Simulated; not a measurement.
# Single-point calculation of Al6N6O (charge −2)

System: Al6N6O (defect cell, 13 atoms in the cell, total charge −2).
Method: DFT LDA, scalar-relativistic, plane waves, PAW, no spin polarisation.

The structure derives from an entry of the Crystallography Open Database. Figures and captions count atoms from 1; the log counts them from 0 in places.

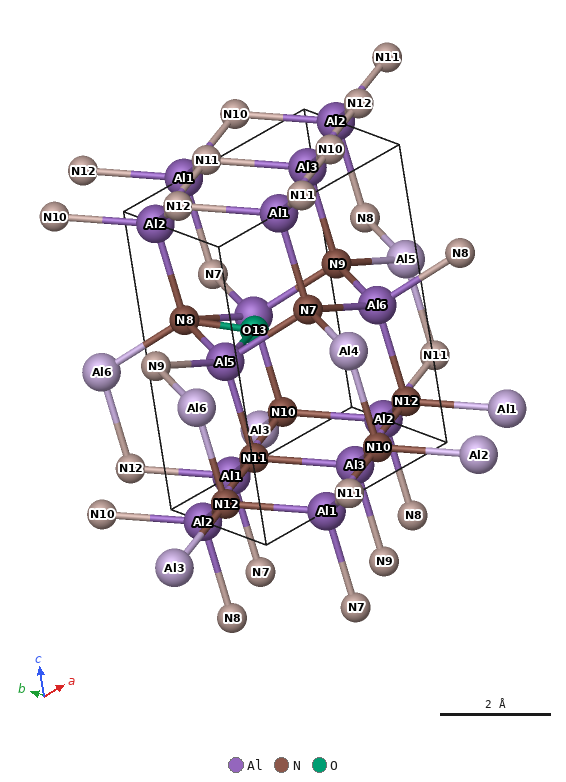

Figure 1. The structure as given in the input (ball-and-stick view of the cell of the calculation, seen slightly off an axis; neighbours outside the cell are drawn fainter; atoms are numbered from 1 in the order of the input).

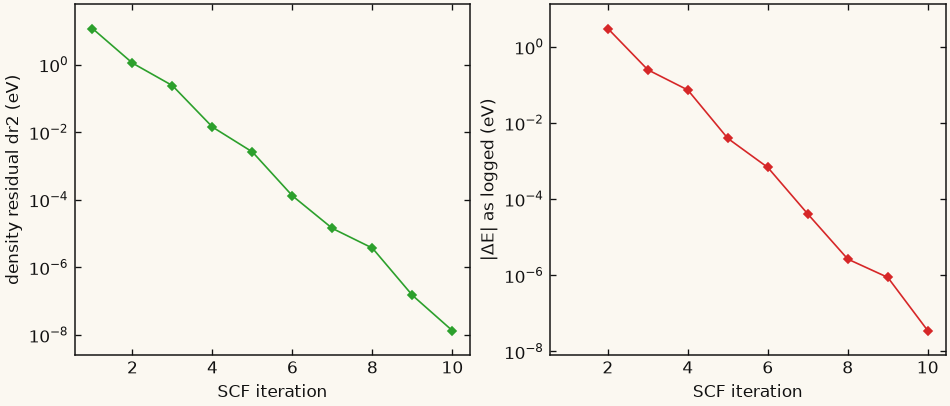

Figure 2. Convergence of the self-consistent field: density residual dr2 and size of the energy change against the SCF iteration. The residual falls at every step.

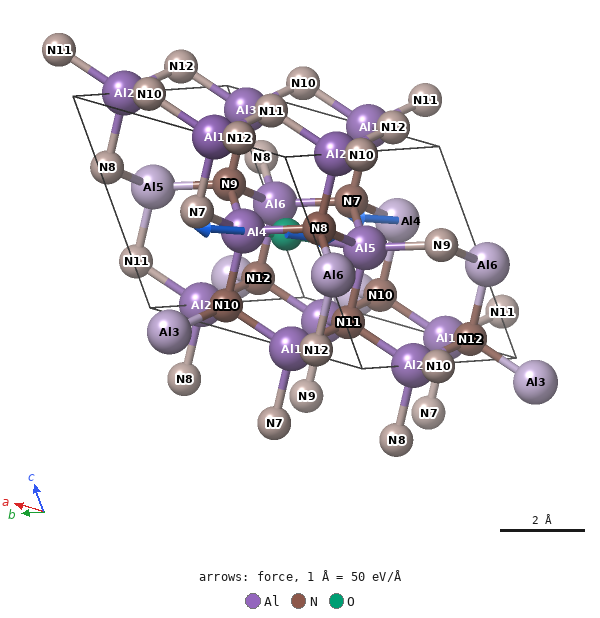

Figure 3. Forces on the atoms as blue arrows (ball-and-stick view of the cell of the calculation, seen at an oblique angle; neighbours outside the cell are drawn fainter; atoms are numbered from 1 in the order of the input); the smallest are left out. The largest act on O13 (68.65 eV/Å); Al4 (68.09 eV/Å). The geometry is not a stationary point of this energy.

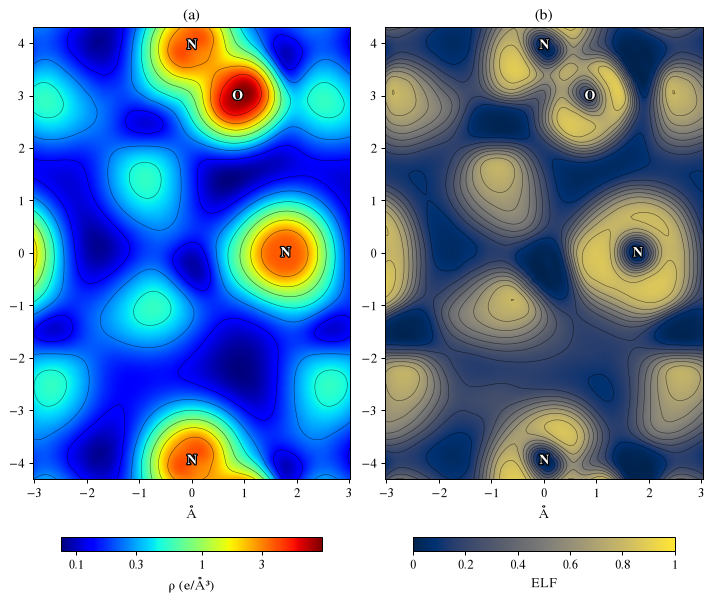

Figure 4. (a) valence pseudo-density; (b) ELF on the (011̄) plane of the calculation cell. The section cuts through N and O sites. Away from the nuclei the density in this plane falls to 0.08 e/Å³ at its lowest. Core electrons are frozen (PAW), so the fields are smoothed inside the atomic spheres.

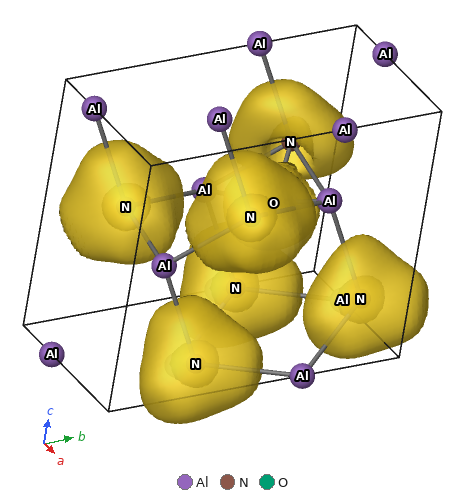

Figure 5. Isosurface of the ELF at 0.65 (yellow), seen at an oblique angle. Only the valence region is drawn (cores and ρ < 0.01 e/Å³ removed). Sticks mark near contacts. The outline is the calculation cell. Along the contacts the grid gives the following. Al–O (1.18 Å): the ELF is about 0.75 at the midpoint.

The input and output of the run follow.

**Input file**
```yaml
crystal:
  lattice:
    - [-4.6332595461, -2.6750136462, 0.0]
    - [-4.6332595461, 2.6750136462, 0.0]
    - [-3.0888396974, 0.0, -4.9429778715]
  atoms:
    - { symbol: Al, position: [0.333832851, 0.0004995176, 0.9985014471] }
    - { symbol: Al, position: [0.0004995176, 0.6671661843, 0.9985014471] }
    - { symbol: Al, position: [0.6671661843, 0.333832851, 0.9985014471] }
    - { symbol: Al, position: [0.5004995176, 0.833832851, 0.4985014471] }
    - { symbol: Al, position: [0.1671661843, 0.5004995176, 0.4985014471] }
    - { symbol: Al, position: [0.833832851, 0.1671661843, 0.4985014471] }
    - { symbol: "N", position: [0.461167149, 0.1278338157, 0.6164985529] }
    - { symbol: "N", position: [0.1278338157, 0.7945004824, 0.6164985529] }
    - { symbol: "N", position: [0.7945004824, 0.461167149, 0.6164985529] }
    - { symbol: "N", position: [0.6278338157, 0.961167149, 0.1164985529] }
    - { symbol: "N", position: [0.2945004824, 0.6278338157, 0.1164985529] }
    - { symbol: "N", position: [0.961167149, 0.2945004824, 0.1164985529] }
    - { symbol: O, position: [0.4171034542, 0.6671661843, 0.4985014471] }
total_charge: -2
basis:
  ecutwfc: 420
kpoints:
  mp_grid: { grid: [6, 6, 4] }
hamiltonian:
  xc: lda
scf:
  occupations: { method: gaussian, width: 0.05 }
output:
  forces: true
  stress: true
  eigenvalues: true
  write_density: true
  write_potential: true
  elf: true
  volumetric_format: npy
```

Run as:
```bash
dft run input.yaml --threads 4 --pin off --max-ram 8192MiB --backend cpu --events-out ev --progress --plain --runs-dir out
```

**What the program printed**
```
Engine: dft, x86_64-unknown-linux-gnu
Pseudopotentials: kind: paw
Pseudopotential: Al, paw, valence charge 3, recommended cutoff 420 eV (normal), Al.paw
Pseudopotential: N, paw, valence charge 5, recommended cutoff 420 eV (normal), N.paw
Pseudopotential: O, paw, valence charge 6, recommended cutoff 420 eV (normal), O.paw
Functional definition: SPW92
  exchange = slater_x
  correlation = pw_c
Crystal: 13 atoms, lattice volume = 122.527 Å³
Basis set: ecut = 420 eV, 2375 PW (Γ)
Bands: 41, of which v1, the nominal top of the filled ones, is band 28 counted from 1 (27 counted from 0)
Symmetry: 1 space group operations
Space group: P1 (ITA 1), of the structure as read, at distance tolerance 5.0e-5 Å
k-points: 76 of 144 (time reversal used)
Non-local potential: Al, projectors of the file, l = 0: 2, l = 1: 2, l = 2: 1
Non-local potential: N, projectors of the file, l = 0: 2, l = 1: 2, l = 2: 1
Non-local potential: O, projectors of the file, l = 0: 2, l = 1: 2, l = 2: 1
PAW form: soft (Blöchl's): semilocal exchange-correlation on the pseudo side does not see the compensation charge
PAW frozen core: Al, regenerated for the run's functional, and the local potential with it (the file was generated under x = pbe(κ = 0.804, μ = 0.2195149727645171), c = pbe(β = 0.06672455060314922))
PAW frozen core: N, regenerated for the run's functional, and the local potential with it (the file was generated under x = pbe(κ = 0.804, μ = 0.2195149727645171), c = pbe(β = 0.06672455060314922))
PAW frozen core: O, regenerated for the run's functional, and the local potential with it (the file was generated under x = pbe(κ = 0.804, μ = 0.2195149727645171), c = pbe(β = 0.06672455060314922))
PAW one-centre angular grid: Al, 110 points (default); XC on 64 Gauss nodes
PAW one-centre angular grid: N, 110 points (default); XC on 64 Gauss nodes
PAW one-centre angular grid: O, 110 points (default); XC on 64 Gauss nodes
Initial density: superposition of atomic densities (neutral atoms scaled as one to the charged cell's electrons: chi_scale 0, normalization atom), corrected by the library's trained network
Initial wavefunctions: pseudopotential atomic-orbital guess
Functional: x = slater, c = lda
SCF iter   1: F=—  HF=-5854.697193 eV  |F-HF|=—  |Δ(HF+E_count)|=         —  Δρ=8.82e-2  dr2=1.16e1  ethr=1.77e-3  ⟨swp⟩=7.8  Hψ=17224  notcnv=0  defer=168
preconditioner: auto → Kerker (q_TF=auto, 2.395 Å⁻¹)  [metal: Δε(μ)=0.003 eV  Ē_g=12.780 eV  σ=0.050 eV  W_gap=0.03  n_scr=26 (ndim 8)  ℏωp=24.7 eV  f_vac=0.000  D(μ)=3.84/eV (n_scr^D=26)]
SCF iter   2: F=—  HF=-5851.691253 eV  |F-HF|=—  |Δ(HF+E_count)|=    3.01e0  Δρ=2.30e-2  dr2=1.10e0  ethr=1.77e-3  ⟨swp⟩=3.7  Hψ=6852  notcnv=0  defer=534
SCF iter   3: F=—  HF=-5851.443110 eV  |F-HF|=—  |Δ(HF+E_count)|=   2.48e-1  Δρ=1.15e-2  dr2=2.37e-1  ethr=1.77e-3  ⟨swp⟩=3.4  Hψ=5645  notcnv=0  defer=511
SCF iter   4: F=—  HF=-5851.370016 eV  |F-HF|=—  |Δ(HF+E_count)|=   7.31e-2  Δρ=3.36e-3  dr2=1.41e-2  ethr=4.23e-4  ⟨swp⟩=3.0  Hψ=4937  notcnv=0  defer=511
SCF iter   5: F=—  HF=-5851.366092 eV  |F-HF|=—  |Δ(HF+E_count)|=   3.92e-3  Δρ=1.20e-3  dr2=2.58e-3  ethr=2.52e-5  ⟨swp⟩=2.0  Hψ=5034  notcnv=0  defer=511
SCF iter   6: F=—  HF=-5851.365416 eV  |F-HF|=—  |Δ(HF+E_count)|=   6.76e-4  Δρ=3.34e-4  dr2=1.30e-4  ethr=4.62e-6  ⟨swp⟩=2.0  Hψ=4658  notcnv=0  defer=511
SCF iter   7: F=—  HF=-5851.365375 eV  |F-HF|=—  |Δ(HF+E_count)|=   4.05e-5  Δρ=9.33e-5  dr2=1.41e-5  ethr=2.32e-7  ⟨swp⟩=2.0  Hψ=4737  notcnv=0  defer=511
SCF iter   8: F=—  HF=-5851.365373 eV  |F-HF|=—  |Δ(HF+E_count)|=   2.65e-6  Δρ=5.57e-5  dr2=3.69e-6  ethr=2.52e-8  ⟨swp⟩=2.1  Hψ=4892  notcnv=0  defer=511
SCF iter   9: F=—  HF=-5851.365372 eV  |F-HF|=—  |Δ(HF+E_count)|=   8.77e-7  Δρ=1.10e-5  dr2=1.48e-7  ethr=6.58e-9  ⟨swp⟩=2.0  Hψ=4338  notcnv=0  defer=511
SCF iter  10: F=-5851.365372 eV  HF=-5851.365372 eV  |F-HF|=9.21e-9  |Δ(HF+E_count)|=   3.50e-8  Δρ=3.02e-6  dr2=1.33e-8  ethr=1.79e-10  ⟨swp⟩=19.1  Hψ=27455  notcnv=0
SCF 1 converged in 10 iterations: F = -5851.365372 eV  dr2 = 1.33e-8
  greatest PAW one-centre occupation: 1.450 electrons in one spin orbital (limit 2), on the Al atom at site 3 (counted from 0), in its partial waves of l = 2
SCF converged after 10 iterations
Free energy (F): -5851.365372 eV
Harris-Foulkes:  -5851.365372 eV  (|F-HF|=9.21e-9)
Internal energy: -5851.359267 eV  (E = F + TS)
E sigma→0 (E₀):  -5851.362319 eV
Entropy (-TS):   -0.006105 eV (-0.470 meV/atom)
Fermi energy:    13.099493 eV
--- Per-component energies (eV) ---
  E_band       = 114.337726
  E_kinetic    = 1205.595027
  E_local      = -1916.863521  (includes V_loc(G=0)·N_el)
  E_nonlocal   = 416.317063
  E_hartree    = 690.258174
  E_xc         = -704.641842
  E_vxc        = -774.872532  (∫ρ·V_xc dr)
  E_paw        = -3530.582459  (= ΣΔE_a)
  E_vpaw       = -196.358216  (= ΣTr[D̂ρ^β])
  E_aug_tail   = 0.003405  (compensation charges beyond the density's cutoff)
  E_ewald      = -2012.356598
  E_core_change = 0.911485  (= ΣΔE_core)
  E_smearing   = -0.006105  (= −TS)
  E_closure    = 0.000000  (closes the sum)
  E_deformation_potential = -36.752136  (in the stress; not in F)
  Σ components = -5851.365372   (vs F -5851.365372, Δ=0.00e0)
--- Forces (eV/Å), atoms counted from 1 ---
  atom   1  Al    -0.51959864    -0.15761605     0.48876490
  atom   2  Al     0.20894302     0.28241431    -0.09210036
  atom   3  Al     0.28542548    -0.14847240     0.68494020
  atom   4  Al   -67.09215545    11.57069979     1.02629347
  atom   5  Al     1.42719673    -0.76311387     0.34852995
  atom   6  Al    -0.35757813     0.04435553     0.13260963
  atom   7  N      0.56622895    -0.48065682    -0.36782087
  atom   8  N      3.26069592     7.78803258    -5.19956445
  atom   9  N     -2.97389378    -3.28697509    -1.01850260
  atom  10  N     -1.84839341     0.33824220     1.31180814
  atom  11  N      0.01691521     0.40783889    -0.21650655
  atom  12  N      0.32425387     0.30953819    -0.36702331
  atom  13  O     66.70189933   -15.90433945     3.26857250
  max |Σ_I F_I| component: 6.09e-5 eV/Å
--- Stress (GPa, compression-positive) ---
      100.310289      -9.801313      -3.822723
       -9.801306      11.361195      -2.780231
       -3.822724      -2.780232       8.353067
  P = ⅓ Tr σ = 40.0082 GPa (400.082 kbar)
--- Band table (eV; the first three rows and the last of 76) ---
  k-point 0: bands = ["-15.6284", "-7.1295", "-5.8078", "-5.0645", "-4.9295", "-4.7340", "-4.3209", "-0.4810", "-0.0423", "0.3236", "2.2442", "2.7946", "2.9558", "3.4088", "3.7042", "3.8949", "4.7664", "5.2623", "6.2615", "6.4075", "6.6003", "6.7108", "7.1413", "7.3773", "7.4890", "7.5273", "8.2661", "12.1504", "13.4130", "14.1216", "14.5517", "14.6034", "15.3930", "15.4964", "15.7013", "15.8495", "16.9927", "17.5166", "18.5521", "18.8533", "19.1583"]
  k-point 1: bands = ["-15.6250", "-7.0070", "-5.9280", "-5.2996", "-4.9511", "-4.7379", "-4.2520", "-0.2968", "0.0217", "0.3726", "2.5876", "2.8960", "3.2044", "3.4511", "3.8730", "4.0789", "4.4874", "5.2109", "5.9347", "6.0336", "6.4659", "6.7095", "6.7699", "7.1131", "7.2480", "7.5818", "8.2421", "12.5701", "13.2942", "13.7989", "14.4782", "14.9571", "15.3872", "15.6766", "15.9672", "16.7066", "17.1598", "17.6422", "18.3999", "18.8447", "19.0541"]
  k-point 2: bands = ["-15.6216", "-6.8133", "-6.1552", "-5.4648", "-4.9764", "-4.7469", "-4.1911", "-0.1744", "0.1341", "0.4204", "2.7211", "3.2723", "3.4291", "3.6745", "3.8826", "4.3733", "4.7124", "5.0546", "5.2631", "5.5861", "5.9752", "6.3593", "6.7137", "7.0658", "7.1010", "7.6264", "8.1936", "12.7084", "13.2936", "14.0976", "14.3325", "14.8349", "15.7000", "16.3480", "16.5710", "16.7269", "17.1415", "17.5548", "17.9149", "18.6883", "18.8449"]
  k-point 75: bands = ["-15.6130", "-6.6358", "-6.1335", "-5.6062", "-5.0135", "-4.9224", "-4.2157", "-0.0805", "0.1643", "0.3774", "2.0482", "2.6985", "3.2679", "3.9806", "4.2600", "4.6689", "4.8746", "5.5786", "5.7880", "6.0406", "6.1885", "6.3932", "6.4240", "6.8601", "7.1652", "7.7325", "8.4931", "12.7506", "12.9509", "13.9655", "14.1632", "14.6988", "15.0413", "16.2560", "16.3507", "16.5317", "16.6672", "16.8168", "17.6205", "17.9724", "18.6906"]
```

**Results in brief**

- outcome: converged
- electrons treated: 56
- free energy: −5851.3654 eV
- Fermi energy: 13.099 eV
- gap on the k-point mesh: none (metallic)
- pressure: 40.01 GPa
- largest force (length of the vector): 68.650 eV/Å
- hardware: 4 threads of Intel Xeon @ 2.90GHz (Ice Lake), 32 GiB of memory available, shared host
- wall time: 27 s (CPU time 1.7 min)
- peak memory: 0.64 GiB
